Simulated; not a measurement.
# Run report: ScPt, single-point calculation

- system: ScPt (slab, 8 atoms in the cell)
- method: DFT PBE, scalar-relativistic, plane waves, PAW, no spin polarisation

The structure derives from an entry of the Crystallography Open Database. It belongs to a series of runs on one base structure; here: clean surface. Figures and captions count atoms from 1; the log counts them from 0 in places.

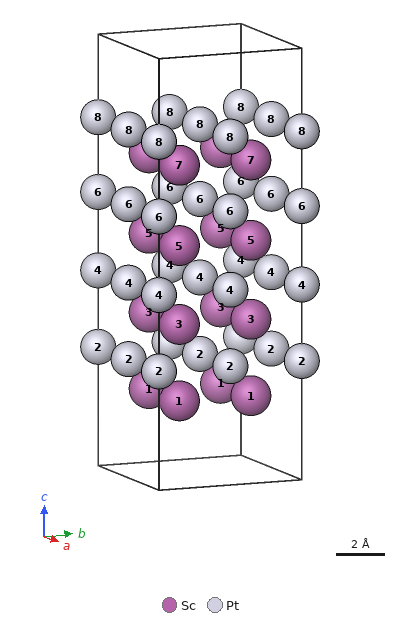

*The input geometry (spheres-only view of the 2 × 2 repeat of the cell, with the vacuum cut short, seen slightly off an axis; atoms are numbered from 1 in the order of the input). An atom can appear more than once, as a periodic image.*

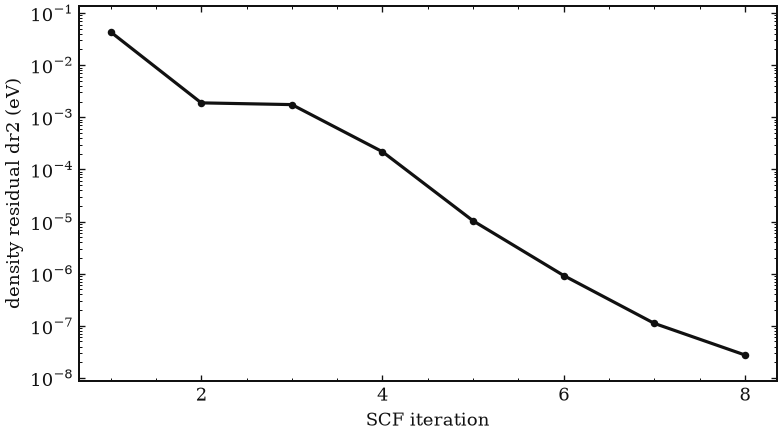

*Convergence of the self-consistent field: density residual dr2 against the SCF iteration.*

The residual falls at every step.

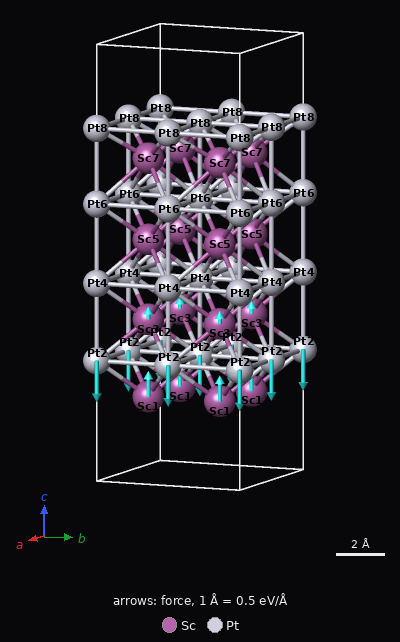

*Forces on the atoms as teal arrows (ball-and-stick view of the 2 × 2 repeat of the cell, with the vacuum cut short, seen slightly off an axis; atoms are numbered from 1 in the order of the input); the smallest are left out.*

The largest act on Pt2 (0.87 eV/Å); Sc1 (0.55 eV/Å); Sc3 (0.28 eV/Å). The geometry is not a stationary point of this energy.

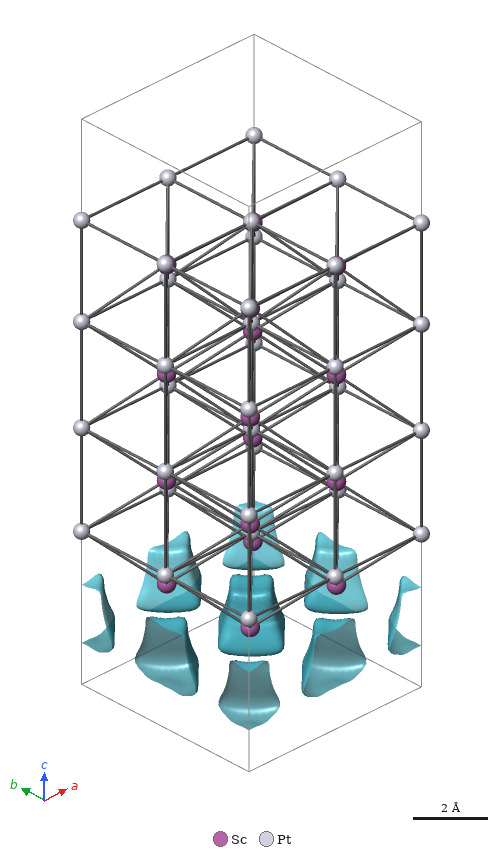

*Isosurface of the electron localisation function at 0.5 (cyan), seen at an oblique angle. Core shells and regions of very low density are left out. Sticks mark near contacts.*

Profiles from the grid: Sc–Pt (2.69 Å): the ELF is about 0.35 at the midpoint (no localised pair between them). Pt–Pt (3.20 Å): the ELF is about 0.25 at the midpoint (no localised pair between them). In a PAW calculation such maps are meaningful between the atoms, not at the nuclei.

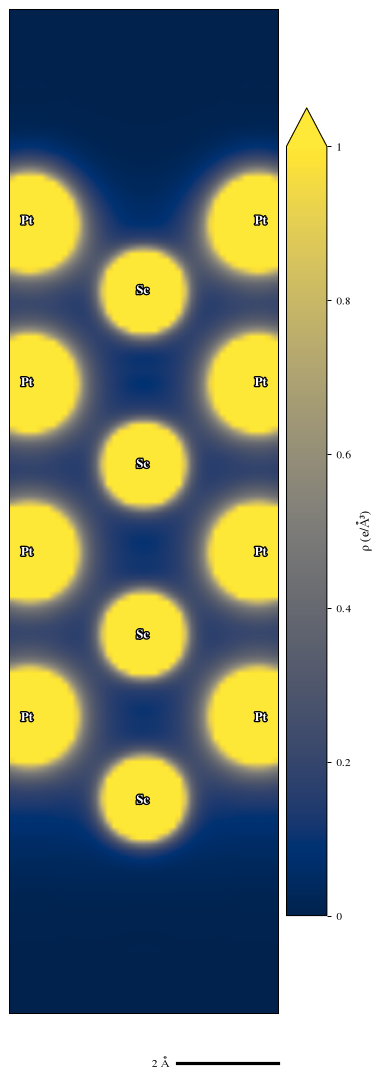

*Valence electron density on the (11̄0) plane of the calculation cell, a cut from vacuum to vacuum.*

Atoms in the plane: Sc and Pt. Sc–Pt (2.69 Å): ρ is about 0.36 e/Å³ halfway. Pt–Pt (3.20 Å): the density is about 0.22 e/Å³ at the midpoint. Sc–Pt (2.82 Å): the density is about 0.28 e/Å³ at the midpoint, with its minimum of 0.24 e/Å³ about 1.2 Å from Sc. Sc–Pt (2.89 Å): ρ at the midpoint is about 0.24 e/Å³, with its minimum of 0.21 e/Å³ about 1.3 Å from Sc. Sc–Pt (2.94 Å): the density is about 0.22 e/Å³ at the midpoint, with its minimum of 0.19 e/Å³ about 1.3 Å from Sc. The density dies away to nearly zero in the vacuum.

The input that produced these results follows, with the program's output.

**Input**
```yaml
crystal:
  lattice:
    - [3.27, 0.0, 0.0]
    - [0.0, 3.27, 0.0]
    - [0.0, 0.0, 31.4450000171]
  atoms:
    - { symbol: Sc, position: [0.5, 0.5, 0.3180155826] }
    - { symbol: Pt, position: [0.0, 0.0, 0.3700111264] }
    - { symbol: Sc, position: [0.5, 0.5, 0.4220066796] }
    - { symbol: Pt, position: [0.0, 0.0, 0.4740022234] }
    - { symbol: Sc, position: [0.5, 0.5, 0.5293282934] }
    - { symbol: Pt, position: [0.0, 0.0, 0.5806836568] }
    - { symbol: Sc, position: [0.5, 0.5, 0.6386067326] }
    - { symbol: Pt, position: [0.0, 0.0, 0.6823261016] }
basis:
  ecutwfc: 420.0
  fft_grid_basis: typed
kpoints:
  mp_grid: { grid: [15, 15, 1] }
hamiltonian:
  xc: pbe
  pseudopotentials: { kind: paw }
scf:
  occupations: { method: gaussian, width: 0.1 }
output:
  forces: true
  eigenvalues: true
  band_densities:
    - { e_range: [-2.0, -1.0] }
    - { e_range: [-1.0, -0.5] }
    - { e_range: [-0.5, -0.25] }
    - { e_range: [-0.25, 0.0] }
    - { e_range: [0.0, 0.25] }
    - { e_range: [0.25, 0.5] }
    - { e_range: [0.5, 1.0] }
    - { e_range: [1.0, 1.5] }
  band_residual_tolerance: 1.0e-05
  write_potential: true
  elf: true
  write_density: true
  volumetric_format: npy
efield:
  axis: 3
  dipole_correction: true
  ramp_width: 0.04
checkpoint:
  read: start.run
  write: ck
  compress: false
  write_wavefunctions: false
  write_every: 100000
```

Command:
```bash
dft run input.yaml --threads 1 --pin off --max-ram 2211MiB --backend cpu --events-out ev --progress --plain --runs-dir out
```

**The program's output**
```
Engine: dft, aarch64-unknown-linux-gnu
Pseudopotentials: kind: paw
Pseudopotential: Sc, paw, valence charge 11, recommended cutoff 420 eV (normal), Sc.paw
Pseudopotential: Pt, paw, valence charge 18, recommended cutoff 420 eV (normal), Pt.paw
Functional definition: PBE
  parameter kappa = 0.804
  parameter beta = 0.06672455060314922
  exchange = pbe_x(kappa = kappa, mu = beta*pi^2/3)
  correlation = pbe_c(beta = beta)
Crystal: 8 atoms, lattice volume = 336.238 Å³
Basis set: ecut = 420 eV, 6625 PW (Γ), exchange–correlation on 48×48×432 points (8 copies of the dense FFT grid, shifted against one another)
Bands: 70, of which v1, the nominal top of the filled ones, is band 58 counted from 1 (57 counted from 0)
Symmetry: 8 space group operations
Space group: P4mm (ITA 99), of the structure as read, at distance tolerance 7.0e-5 Å
k-points: 36 of 225
Non-local potential: Sc, projectors of the file, l = 0: 3, l = 1: 2, l = 2: 3, l = 3: 1
Non-local potential: Pt, projectors of the file, l = 0: 3, l = 1: 2, l = 2: 2, l = 3: 1
PAW form: soft (Blöchl's): semilocal exchange-correlation on the pseudo side does not see the compensation charge
PAW one-centre angular grid: Sc, 590 points (default); XC on 64 Gauss nodes
PAW one-centre angular grid: Pt, 590 points (default); XC on 64 Gauss nodes
Initial density: read from a saved state, or passed on in memory by an earlier SCF of this step, an earlier step, the calling program or the single point that the run made first
Stability of the state it starts from, as read at its close in the unpolarized treatment: not read negative (Ritz values of 1 − χ₀K, real part plus size of imaginary part, from 1.2 to 1.4, by its mixing steps under the symmetry group of the SCF that read it)
Initial wavefunctions: pseudopotential atomic-orbital guess
Functional: x = pbe(κ = 0.804, μ = 0.2195149727645171), c = pbe(β = 0.06672455060314922)
iter 1 solved again at ethr=2.64e-5 eV; its pass at ethr=3.10e-3 eV (dr2=3.07e-2 eV) is discarded
SCF iter   1: F=—  HF=-58642.567146 eV  |F-HF|=—  |Δ(HF+E_count)|=         —  Δρ=1.52e-3  dr2=4.34e-2  ethr=2.64e-5  p=-0.056 e·Å  D=-3.03e-2 V/Å  ΔV_dip=0.95 eV  dr2_dipole=4.66e-3  V_vac-E_F(+/−)=4.92/3.97 eV  ⟨swp⟩=2.6  Hψ=14191  notcnv=0
efield: sawtooth ramp at fractional position 0.9800 (handed on by an earlier solve), width 0.0400; the density the first Hamiltonian is built on has a dipole p = -0.056 e·Å; the dipole correction subtracts the counter field D = -3.03e-2 V/Å, which shifts the + side's vacuum level by +0.95 eV against the − side's; the planar-averaged density in the ramp window peaks in size at 2.9e-6 e/Å³
eigensolver tolerance schedule calibrated: the retry pair's looser diagonalisation under-reported the residual by θ = 0.29 (0.14/decade); ethr = c·dr2/N_el runs at the constant in force after the calibration composes with the one it found (an armed cap, an earlier calibration), c = 5.0e-2
preconditioner: auto → LDOS  [metal: Δε(μ)=0.020 eV  Ē_g=4.523 eV  σ=0.100 eV  W_gap=0.11  n_scr=74 (ndim 8)  ℏωp=14.6 eV  f_vac=0.523  D(μ)=6.36/eV (n_scr^D=18)  β→1.0]
SCF iter   2: F=—  HF=-58642.564252 eV  |F-HF|=—  |Δ(HF+E_count)|=   2.89e-3  Δρ=7.18e-4  dr2=1.89e-3  ethr=1.86e-5  p=-0.060 e·Å  D=-3.25e-2 V/Å  ΔV_dip=1.02 eV  dr2_dipole=2.38e-6  V_vac-E_F(+/−)=4.94/3.92 eV  ⟨swp⟩=2.0  Hψ=3236  notcnv=0
SCF iter   3: F=—  HF=-58642.564536 eV  |F-HF|=—  |Δ(HF+E_count)|=   2.83e-4  Δρ=5.14e-4  dr2=1.75e-3  ethr=8.12e-7  p=-0.059 e·Å  D=-3.16e-2 V/Å  ΔV_dip=0.99 eV  dr2_dipole=1.51e-5  V_vac-E_F(+/−)=4.91/3.92 eV  ⟨swp⟩=3.0  Hψ=4810  notcnv=0
SCF iter   4: F=—  HF=-58642.564357 eV  |F-HF|=—  |Δ(HF+E_count)|=   1.79e-4  Δρ=1.38e-4  dr2=2.18e-4  ethr=7.50e-7  p=-0.059 e·Å  D=-3.19e-2 V/Å  ΔV_dip=1.00 eV  dr2_dipole=2.35e-5  V_vac-E_F(+/−)=4.92/3.91 eV  ⟨swp⟩=2.0  Hψ=4114  notcnv=0
SCF iter   5: F=—  HF=-58642.564326 eV  |F-HF|=—  |Δ(HF+E_count)|=   3.13e-5  Δρ=3.43e-5  dr2=1.03e-5  ethr=9.37e-8  p=-0.060 e·Å  D=-3.21e-2 V/Å  ΔV_dip=1.01 eV  dr2_dipole=1.14e-6  V_vac-E_F(+/−)=4.92/3.91 eV  ⟨swp⟩=2.0  Hψ=3273  notcnv=0
SCF iter   6: F=—  HF=-58642.564661 eV  |F-HF|=—  |Δ(HF+E_count)|=   3.35e-4  Δρ=1.02e-5  dr2=9.19e-7  ethr=4.43e-9  p=-0.060 e·Å  D=-3.22e-2 V/Å  ΔV_dip=1.01 eV  dr2_dipole=1.89e-7  V_vac-E_F(+/−)=4.92/3.91 eV  ⟨swp⟩=2.4  Hψ=3593  notcnv=0
SCF iter   7: F=—  HF=-58642.564661 eV  |F-HF|=—  |Δ(HF+E_count)|=   1.72e-7  Δρ=4.13e-6  dr2=1.11e-7  ethr=3.94e-10  p=-0.060 e·Å  D=-3.22e-2 V/Å  ΔV_dip=1.01 eV  dr2_dipole=9.74e-9  V_vac-E_F(+/−)=4.92/3.91 eV  ⟨swp⟩=3.0  Hψ=4176  notcnv=0
SCF iter   8: F=-58642.564661 eV  HF=-58642.564661 eV  |F-HF|=5.27e-8  |Δ(HF+E_count)|=   1.93e-7  Δρ=1.63e-6  dr2=2.75e-8  ethr=4.29e-11  p=-0.060 e·Å  D=-3.22e-2 V/Å  ΔV_dip=1.01 eV  dr2_dipole=1.83e-11  V_vac-E_F(+/−)=4.92/3.91 eV  ⟨swp⟩=18.4  Hψ=20430  notcnv=0
SCF 1 converged in 8 iterations: F = -58642.564661 eV  dr2 = 2.75e-8
  greatest PAW one-centre occupation: 1.000 electrons in one spin orbital (limit 2), on the Pt atom at site 1 (counted from 0), in its partial waves of l = 0
NSCF: frozen V_eff on 36 k-points
efield: sawtooth ramp at fractional position 0.9800 (kept from the solve that this one continues, or follows in the run), width 0.0400; the density the first Hamiltonian is built on has a dipole p = -0.060 e·Å; the dipole correction subtracts the counter field D = -3.22e-2 V/Å, which shifts the + side's vacuum level by +1.01 eV against the − side's; the planar-averaged density in the ramp window peaks in size at 2.9e-6 e/Å³
WARN: The output density's exchange-correlation potential varies sharply where the density is thin. Do not read a vacuum level from v_tot or v_xc, or from such a field of the output density. On a cell that repeats whose density bears no net charge and no dipole along the vacuum's axis use v_es (v_loc + v_h of the components); under efield.dipole_correction with no amplitude use v_es + v_field, which holds any external_charges[].barrier, or the levels of the report's work_function block, which leave it out; under a non-zero efield.amplitude the vacuum is tilted and has no level; on a cell that repeats and bears such a dipole with no correction it is tilted too, and efield.dipole_correction with no amplitude gives each side of its ramp a level where efield: is served; in a cell that repeats whose density bears a net charge (total_charge, or a fill off its count) it is curved and has none; of a slab under crystal.periodic whose density bears no net charge use v_es, which has a level on each side, short of where the two are joined; of another it falls or rises all the way out and has none; of a slab beside external_charges read slab_vacuum_level instead, which it has where they leave it neutral. The grid or the basis barely resolves most such structure, and the values can differ between equally converged runs; as a rule a tighter scf.convergence.dr2_threshold does not remove it. Where the density itself ripples (under the LDA too) a higher basis.ecutwfc lessens it. The files hold the spikes' plane waves up to the density's cutoff. Files: v_tot_of_output_density and the like, and their columns of v_z.tsv (output.write_potential); v_xc_of_output_density and the like, and their columns of v_comp_z.tsv (output.write_potential_components). Measured: with its Gaussian average of σ = 0.25 Å subtracted twice, the exchange-correlation potential is over 0.1 eV at 6 of the grid points where the equally averaged density (valence and model cores) is under 1e-3 e/Å³, and 0.135 eV at the most among them, at an averaged density of 2.7e-9 e/Å³. The input density's (outcome.potential() and, of a run that writes arrays, v_tot and v_xc) is over 0.1 eV, so measured, at 90 points of its own thin density, 0.423 eV at the most. See output.write_potential in the manual, Limitations
SCF converged after 8 iterations
Free energy (F): -58642.564661 eV
Harris-Foulkes:  -58642.564661 eV  (|F-HF|=5.27e-8)
Internal energy: -58642.532238 eV  (E = F + TS)
E sigma→0 (E₀):  -58642.548450 eV
Entropy (-TS):   -0.032423 eV (-4.053 meV/atom)
Fermi energy:    4.622487 eV
Dipole field:    D = -0.032211 V/Å  (p = -0.059854 e·Å, saw-weighted, corrected)
Work function:   Φ+ = 4.9217 eV   Φ− = 3.9088 eV
Levels:          The Fermi level and band energies are counted from a zero that moves with the ramp; work functions are not
--- Per-component energies (eV) ---
  E_band       = -2761.153113
  E_kinetic    = 3602.083723
  E_local      = -212022.631652  (includes V_loc(G=0)·N_el)
  E_nonlocal   = 1124.233628
  E_hartree    = 103945.111171
  E_xc         = -1469.097257
  E_vxc        = -1733.664873  (∫ρ·V_xc dr)
  E_paw        = -41638.343536  (= ΣΔE_a)
  E_vpaw       = -1622.333665  (= ΣTr[D̂ρ^β])
  E_aug_tail   = 0.000805  (compensation charges beyond the density's cutoff)
  E_efield     = 0.000964  (sawtooth field / dipole correction)
  E_vefield    = 0.927653  (∫n·V_field dr)
  E_ewald      = 87816.109913
  E_smearing   = -0.032423  (= −TS)
  E_closure    = -0.000000  (closes the sum)
  Σ components = -58642.564661   (vs F -58642.564661, Δ=0.00e0)
--- Forces (eV/Å), atoms counted from 1 ---
  atom   1  Sc    -0.00000000     0.00000000     0.54670820
  atom   2  Pt     0.00000000     0.00000000    -0.87463090
  atom   3  Sc    -0.00000000     0.00000000     0.27763643
  atom   4  Pt    -0.00000000     0.00000000     0.07473454
  atom   5  Sc     0.00000000     0.00000000     0.03096459
  atom   6  Pt    -0.00000000     0.00000000    -0.06752273
  atom   7  Sc    -0.00000000     0.00000000     0.06145564
  atom   8  Pt    -0.00000000     0.00000000    -0.04941913
  max |Σ_I F_I| component: 7.34e-5 eV/Å
--- Band table (eV; the first three rows and the last of 36) ---
  k-point 0: bands = ["-94.0738", "-93.8999", "-93.7166", "-93.0524", "-48.3267", "-48.2571", "-48.2571", "-48.1202", "-48.1086", "-48.1086", "-47.9372", "-47.9372", "-47.9247", "-47.2984", "-47.2984", "-47.2782", "-45.7874", "-45.2315", "-45.1535", "-44.8191", "-24.4900", "-24.2634", "-24.2634", "-23.8843", "-23.7850", "-23.7641", "-23.7641", "-23.6852", "-23.6852", "-23.4905", "-23.3521", "-23.3521", "-3.0804", "-2.4129", "-1.5305", "-0.5460", "-0.3838", "-0.2831", "-0.0684", "0.2138", "0.2276", "0.7389", "0.8314", "1.2658", "1.4990", "1.4990", "1.7278", "1.7278", "1.8957", "1.8957", "1.9074", "2.1574", "2.3493", "2.7201", "2.7201", "2.8046", "3.7009", "4.3683", "4.4814", "5.0668", "5.0673", "5.7097", "5.8131", "5.9819", "5.9819", "6.1357", "6.1616", "6.4729", "6.4729", "7.1539"]
  k-point 1: bands = ["-94.0738", "-93.8999", "-93.7166", "-93.0523", "-48.3264", "-48.2589", "-48.2570", "-48.1200", "-48.1103", "-48.1084", "-47.9390", "-47.9371", "-47.9245", "-47.3004", "-47.2983", "-47.2778", "-45.7865", "-45.2306", "-45.1527", "-44.8181", "-24.4889", "-24.2724", "-24.2626", "-23.8827", "-23.7842", "-23.7735", "-23.7634", "-23.6949", "-23.6844", "-23.4891", "-23.3619", "-23.3514", "-3.0012", "-2.3404", "-1.4715", "-0.4930", "-0.3431", "-0.2465", "-0.0316", "0.2452", "0.2590", "0.7647", "0.8372", "1.1037", "1.4746", "1.6348", "1.7066", "1.7432", "1.8486", "1.8779", "1.9154", "2.1199", "2.2961", "2.6655", "2.7151", "2.7647", "3.7265", "4.3893", "4.5495", "5.0864", "5.1309", "5.7306", "5.7972", "6.0179", "6.0600", "6.1002", "6.1869", "6.4619", "6.5086", "7.0491"]
  k-point 2: bands = ["-94.0737", "-93.8998", "-93.7165", "-93.0522", "-48.3256", "-48.2639", "-48.2566", "-48.1192", "-48.1151", "-48.1081", "-47.9438", "-47.9367", "-47.9237", "-47.3060", "-47.2979", "-47.2766", "-45.7842", "-45.2281", "-45.1503", "-44.8154", "-24.4857", "-24.2978", "-24.2606", "-23.8781", "-23.8010", "-23.7809", "-23.7612", "-23.7221", "-23.6822", "-23.4853", "-23.3895", "-23.3496", "-2.7696", "-2.1307", "-1.3104", "-0.3587", "-0.2406", "-0.1249", "0.0667", "0.3344", "0.3609", "0.7369", "0.8053", "1.0681", "1.4057", "1.6326", "1.6403", "1.7541", "1.7588", "1.8935", "2.0183", "2.0414", "2.1694", "2.5305", "2.6492", "2.7129", "3.7773", "4.4475", "4.7237", "5.1488", "5.3101", "5.7069", "5.8351", "6.0225", "6.1009", "6.2365", "6.2618", "6.4022", "6.6126", "6.7834"]
  k-point 35: bands = ["-94.0722", "-93.8983", "-93.7150", "-93.0507", "-48.3165", "-48.2905", "-48.2904", "-48.1418", "-48.1417", "-48.1109", "-47.9705", "-47.9704", "-47.9155", "-47.3323", "-47.3321", "-47.2669", "-45.7525", "-45.1966", "-45.1188", "-44.7872", "-24.4474", "-24.4413", "-24.4411", "-23.9506", "-23.9503", "-23.8752", "-23.8750", "-23.8332", "-23.7430", "-23.5431", "-23.5428", "-23.4456", "-0.4377", "-0.4185", "-0.0701", "0.2700", "0.3378", "0.4051", "0.4123", "0.6417", "0.6430", "0.8057", "0.8092", "1.1469", "1.5110", "1.7864", "1.7871", "2.7919", "2.8518", "2.9991", "3.1673", "3.2175", "3.5391", "3.7031", "3.7998", "3.8026", "3.8999", "4.1049", "4.1632", "4.2817", "4.6997", "4.7023", "6.1085", "6.2403", "6.3275", "6.4135", "6.4190", "7.0544", "7.5899", "7.7938"]
--- Band densities, each state counted as filled ---
  window                                       electrons  max residual (eV)  cut levels
  e_range: [-2, -1]                             4.613333             2.1e-9           0
  e_range: [-1, -0.5]                           1.857778             3.2e-9           0
  e_range: [-0.5, -0.25]                        1.502222             3.0e-9           0
  e_range: [-0.25, 0]                           1.288889             5.1e-9           0
  e_range: [0, 0.25]                            1.635556             2.5e-6           0
  e_range: [0.25, 0.5]                          1.724444             3.4e-6           0
  e_range: [0.5, 1]                             4.622222             3.4e-6           0
  e_range: [1, 1.5]                             6.933333             2.5e-6           0
```

**File band_densities.tsv**
```
# window	n_electrons	max_residual_ev	n_cut_levels
# fermi_ev = 4.622487
# range_zeros_ev = 4.622487
# range_zeros_ev: from where a range's energies are measured, in spin up and in spin down where the run solves two channels
e_range_-2_-1	4.613333	2.104e-9	0
e_range_-1_-0.5	1.857778	3.221e-9	0
e_range_-0.5_-0.25	1.502222	3.004e-9	0
e_range_-0.25_0	1.288889	5.093e-9	0
e_range_0_0.25	1.635556	2.542e-6	0
e_range_0.25_0.5	1.724444	3.405e-6	0
e_range_0.5_1	4.622222	3.410e-6	0
e_range_1_1.5	6.933333	2.478e-6	0
```

**Results in brief**

- outcome: converged
- electrons treated: 116
- free energy: −58642.5647 eV
- work function, top face: 4.92 eV
- work function, bottom face: 3.91 eV
- Fermi energy: 4.622 eV
- gap on the k-point mesh: none (metallic)
- work function (upper face): 4.92 eV
- largest force (length of the vector): 0.875 eV/Å
- hardware: 1 thread of Arm Neoverse N1, 98 GiB of memory available, shared host
- wall time: 6.8 min
- peak memory: 1 GiB

**Remarks**

Warnings of the run: the exchange-correlation potential is rough where the density is thin. Spin–orbit coupling is left out, which matters for Pt.
